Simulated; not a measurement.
# BrGeH3O: trial inputs and their diagnosis

Aim: try 3 inputs for BrGeH3O as typed, read how each ends, and find what has to change.

The runs use an electronic-structure code, Gaussian basis; the settings change from run to run.

**1. The geometry**

An earlier PBE0-D4 in a triple-zeta def2 set relaxation fixed the geometry.

SMILES `[OH][GeH2][Br]`, 6 atoms, charge 0, spin multiplicity 1.

Atoms are counted from 1 here; the program's logs count them from 0.

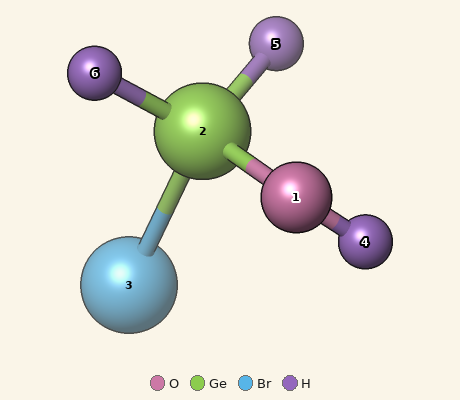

The geometry (oxygen pink, germanium green, bromine blue, hydrogen purple); atoms are numbered from 1 in the order of the file.

**2. Try 1**

The input, in.yaml:

```yaml
crystal:
  periodic: [false, false, false]
  atoms:
    - {symbol: O, position_ang: [-0.529645, -1.324065, 0.112665]}
    - {symbol: Ge, position_ang: [0.367977, 0.196573, 0.141648]}
    - {symbol: Br, position_ang: [-1.112881, 1.955779, -0.082970]}
    - {symbol: H, position_ang: [-1.031331, -1.450786, -0.696477]}
    - {symbol: H, position_ang: [1.335884, 0.296042, -1.045173]}
    - {symbol: H, position_ang: [1.012097, 0.262456, 1.524007]}
basis:
  gaussian: {orbitals: cc-pVTZ}
total_charge: -2
magnetization: {spin_polarized: true, initial_magnetization: 0}
hamiltonian: {xc: {name: HF}}
correlation: {method: ccsd}
```

Command:

```console
$ dft run in.yaml --threads 2 --pin off --events-out ev --progress --plain --max-ram 4352MiB
```

The program printed:

```text
Functional definition: HF
  name "HF"
  cite "Fock, Z. Phys. 61, 126 (1930) doi:10.1007/BF01340294"
  parent pbe
  exchange = exact_x
  correlation = 0
976 factors; integrals over basis functions are off by at most 1.0e-3 eV
mean field evaluation 1: about -128548.5852 eV, gradient 2.3e1 eV
mean field evaluation 2: about -128548.5840 eV, gradient 2.3e1 eV
mean field evaluation 4: about -128551.5333 eV, gradient 1.9e0 eV
mean field evaluation 8: about -128551.6237 eV, gradient 4.0e-1 eV
mean field evaluation 16: about -128551.7581 eV, gradient 2.9e-2 eV
mean field evaluation 32: about -128552.1470 eV, gradient 4.4e0 eV
mean field evaluation 64: about -128551.6662 eV, gradient 3.4e-1 eV
mean field evaluation 96: about -128551.7503 eV, gradient 8.3e-1 eV
mean field evaluation 128: about -128551.8439 eV, gradient 6.6e-1 eV
mean field evaluation 160: about -128552.4878 eV, gradient 4.7e-1 eV
mean field evaluation 192: about -128552.2834 eV, gradient 1.3e0 eV
mean field evaluation 224: about -128551.2429 eV, gradient 1.2e-1 eV
mean field evaluation 256: about -128551.7433 eV, gradient 1.4e-1 eV
mean field evaluation 288: about -128551.7570 eV, gradient 7.3e-2 eV
mean field evaluation 320: about -128551.6695 eV, gradient 4.7e-1 eV
mean field evaluation 352: about -128551.2348 eV, gradient 1.4e0 eV
mean field evaluation 384: about -128551.2596 eV, gradient 7.9e-4 eV
mean field evaluation 416: about -128552.4921 eV, gradient 1.3e-3 eV
mean field evaluation 448: about -128551.1862 eV, gradient 2.4e-1 eV
mean field evaluation 480: about -128552.0781 eV, gradient 1.4e0 eV
mean field evaluation 512: about -128551.7698 eV, gradient 1.5e0 eV
mean field evaluation 544: about -128551.6892 eV, gradient 2.9e-3 eV
mean field evaluation 576: about -128551.2386 eV, gradient 1.3e0 eV
mean field evaluation 608: about -128549.6512 eV, gradient 5.7e-1 eV
mean field evaluation 640: about -128549.6090 eV, gradient 9.3e-1 eV
mean field evaluation 672: about -128549.6951 eV, gradient 2.2e0 eV
mean field evaluation 704: about -128551.7239 eV, gradient 2.1e-1 eV
mean field evaluation 736: about -128551.7555 eV, gradient 2.1e-6 eV
a density is far from that of the atoms, so the factors are made again for it
1034 factors; integrals over basis functions are off by at most 9.7e-4 eV
mean field evaluation 768: about -128551.7345 eV, gradient 7.9e-1 eV
mean field evaluation 800: about -128552.4443 eV, gradient 1.2e0 eV
mean field evaluation 832: about -128551.7486 eV, gradient 6.5e-1 eV
mean field evaluation 864: about -128551.7391 eV, gradient 1.0e-1 eV
Error: SIGTERM received: run cancelled behind 882 evaluations of the mean field
```

It took 91 s on 2 threads of AMD EPYC 9B45, shared host.

Diagnosis: The run hit its time limit. The charge is far from anything that the molecule holds. It asks for charge -2; the species has 0. Fix: type the charge that the molecule really has.

**3. Try 2**

The input, in.yaml:

```yaml
crystal:
  periodic: [false, false, false]
  atoms:
    - {symbol: O, position_ang: [-0.529645, -1.324065, 0.112665]}
    - {symbol: Ge, position_ang: [0.367977, 0.196573, 0.141648]}
    - {symbol: Br, position_ang: [-1.112881, 1.955779, -0.082970]}
    - {symbol: H, position_ang: [-1.031331, -1.450786, -0.696477]}
    - {symbol: H, position_ang: [1.335884, 0.296042, -1.045173]}
    - {symbol: H, position_ang: [1.012097, 0.262456, 1.524007]}
basis:
  gaussian: {orbitals: "6-311G**"}
hamiltonian: {xc: {name: HF}}
correlation: {method: ccsd}
accuracy: high
scf: {lower_state_search: light}
```

Launched as before.

The program printed:

```text
Error: <dir> can't be read: No such file or directory (os error 2)
```

Run time: 0.05 s. Hardware: 2 threads of AMD EPYC 9B45, shared host.

Diagnosis: The program refused the input before any cycle. The line that matters: «<dir> can't be read: No such file or directory (os error 2)» The basis set isn't in the library under that name. The cure: name a listed orbital basis.

**4. Try 3**

The input, in.yaml:

```yaml
crystal:
  periodic: [false, false, false]
  atoms:
    - {symbol: O, position_ang: [-0.529645, -1.324065, 0.112665]}
    - {symbol: Ge, position_ang: [0.367977, 0.196573, 0.141648]}
    - {symbol: Br, position_ang: [-1.112881, 1.955779, -0.082970]}
    - {symbol: H, position_ang: [-1.031331, -1.450786, -0.696477]}
    - {symbol: h, position_ang: [1.335884, 0.296042, -1.045173]}
    - {symbol: H, position_ang: [1.012097, 0.262456, 1.524007]}
basis:
  gaussian: {orbitals: cc-pVTZ, fitting: {mean_field: def2-universal-jkfit}}
hamiltonian: {xc: {name: HSE06}, dispersion: d4}
accuracy: high
```

Same command.

The program printed:

```text
Error: YAML parse error: error: line 8 column 16: `h` is not an element symbol (H … Og, case-exact)
  --> <input>:8:16
   |
 6 |     - {symbol: Br, position_ang: [-1.112881, 1.955779, -0.082970]}
 7 |     - {symbol: H, position_ang: [-1.031331, -1.450786, -0.696477]}
 8 |     - {symbol: h, position_ang: [1.335884, 0.296042, -1.045173]}
   |                ^ `h` is not an element symbol (H … Og, case-exact)
 9 |     - {symbol: H, position_ang: [1.012097, 0.262456, 1.524007]}
10 | basis:
   |
```

Run time: 0.05 s. Hardware: 2 threads of AMD EPYC 9B45, shared host.

What is wrong: Refused before any calculation. An element symbol is wrong. Fix: correct the symbol.

**5. How the tries ended**

| try | level | ended | cause | time |
| --- | --- | --- | --- | --- |
| 1 | CCSD/cc-pVTZ | timeout | the charge is far from anything that the molecule holds | 91 s |
| 2 | CCSD/6-311G** | refused | the basis set isn't in the library under that name | 0.05 s |
| 3 | HSE06/cc-pVTZ | refused | an element symbol is wrong | 0.05 s |

**Reading.** 1 timeout, 2 refused. A refusal costs next to no computing time.
